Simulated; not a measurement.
**Run report: C$_{2}$H$_{6}$BNSe, single-point calculation**

C$_{2}$H$_{6}$BNSe, SMILES CBNC=[Se], computed with RHF-CCSD(T), frozen core/def2-TZVPP.

The geometry comes from this level: PBE0-D4/def2-TZVP.

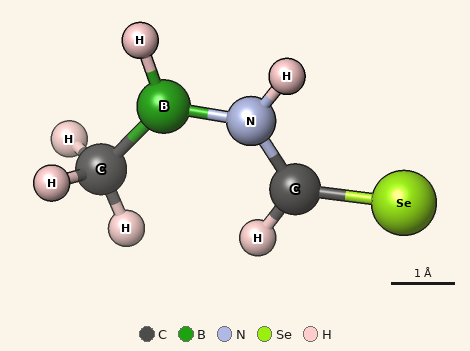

Figure 1. The structure as given in the input (ball-and-stick view, seen at a tilt).

Input file
```yaml
crystal:
  periodic: [false, false, false]
  atoms:
    - {symbol: C, position_ang: [-1.372950, 0.041778, -0.758167]}
    - {symbol: B, position_ang: [0.046126, -0.598131, -0.737333]}
    - {symbol: N, position_ang: [1.053592, -0.309582, 0.233216]}
    - {symbol: C, position_ang: [0.979377, 0.541014, 1.283908]}
    - {symbol: Se, position_ang: [2.272753, 0.848962, 2.449907]}
    - {symbol: H, position_ang: [-1.605301, 0.760797, 0.027961]}
    - {symbol: H, position_ang: [-2.124510, -0.755198, -0.722688]}
    - {symbol: H, position_ang: [-1.528399, 0.533583, -1.725253]}
    - {symbol: H, position_ang: [0.369844, -1.395286, -1.569767]}
    - {symbol: H, position_ang: [1.950515, -0.775770, 0.166841]}
    - {symbol: H, position_ang: [0.024252, 1.050834, 1.371977]}
basis:
  gaussian: {orbitals: def2-TZVPP}
correlation: {method: ccsd_t}
```

Machine: 4 threads of Arm Neoverse V2, 23 GiB of memory available, shared host.

Launched with:
```bash
dft run in.yaml --threads 4 --pin off --events-out ev --progress --plain --max-ram 10444MiB
```

Log
```
Functional definition: HF
  name "HF"
  cite "Fock, Z. Phys. 61, 126 (1930) doi:10.1007/BF01340294"
  parent pbe
  exchange = exact_x
  correlation = 0
1551 factors; integrals over basis functions are off by at most 1.0e-3 eV
mean field evaluation 1: about -69611.3142 eV, gradient 3.5e1 eV
mean field evaluation 2: about -69611.5206 eV, gradient 3.5e1 eV
mean field evaluation 4: about -69614.7844 eV, gradient 4.2e0 eV
mean field evaluation 8: about -69614.8481 eV, gradient 3.4e-1 eV
mean field evaluation 16: about -69611.3141 eV, gradient 3.5e1 eV
mean field evaluation 32: about -69606.3765 eV, gradient 3.3e-1 eV
mean field -69614.84888351 eV, -2558.2985098296 hartree, gradient 7.9e-6 eV, S^2 0.000000; 0 other end points of the search recorded, 0 dependent functions left out; unrestricted orbitals would lower it
13 core orbitals not correlated: weight in the atoms' cores, before any rotation towards them, 1.000 or more for the frozen orbitals, at most 0.000 for the correlated occupied ones
reference -69614.84888351 eV, -2558.2985098296 hartree; 19, 19 occupied and 224, 224 virtual orbitals, 1551 factors
second order -24.74749693 eV of doubles, -0.00000000 eV of singles
cycle   1  -24.85758974 eV  change   -1.1e-1 eV  update   1.3e-1
cycle   2  -25.52371545 eV  change   -6.7e-1 eV  update   4.0e-2
cycle   3  -25.69143228 eV  change   -1.7e-1 eV  update   2.8e-2
cycle   4  -25.67115262 eV  change    2.0e-2 eV  update   1.1e-2
cycle   5  -25.66742510 eV  change    3.7e-3 eV  update   6.4e-3
cycle   6  -25.67061661 eV  change   -3.2e-3 eV  update   2.0e-3
cycle   7  -25.67015530 eV  change    4.6e-4 eV  update   9.9e-4
cycle   8  -25.67022533 eV  change   -7.0e-5 eV  update   3.2e-4
cycle   9  -25.67049957 eV  change   -2.7e-4 eV  update   1.2e-4
cycle  10  -25.67049445 eV  change    5.1e-6 eV  update   4.7e-5
```

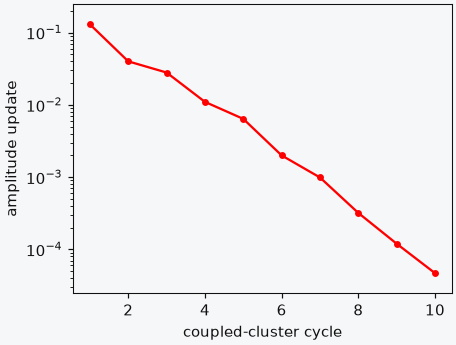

Figure 2. Convergence of the coupled-cluster equations: amplitude update against the coupled-cluster cycle. The residual falls at every step.

```
perturbative correction -1.14229507 eV, -0.0419785696 hartree
Total energy: -69641.66167303 eV, -2559.2838616700 hartree
```

Key numbers

```csv
quantity,value
outcome,converged
total energy,−69641.6617 eV
mean-field energy,−69614.8489 eV
CCSD correlation,−25.6705 eV
(T) correction,−1.1423 eV
T1 diagnostic,0.017
SCF solution under orbital rotations,stable within restricted orbitals
wall time,3.7 min (CPU time 15 min)
peak memory,6.1 GiB
```
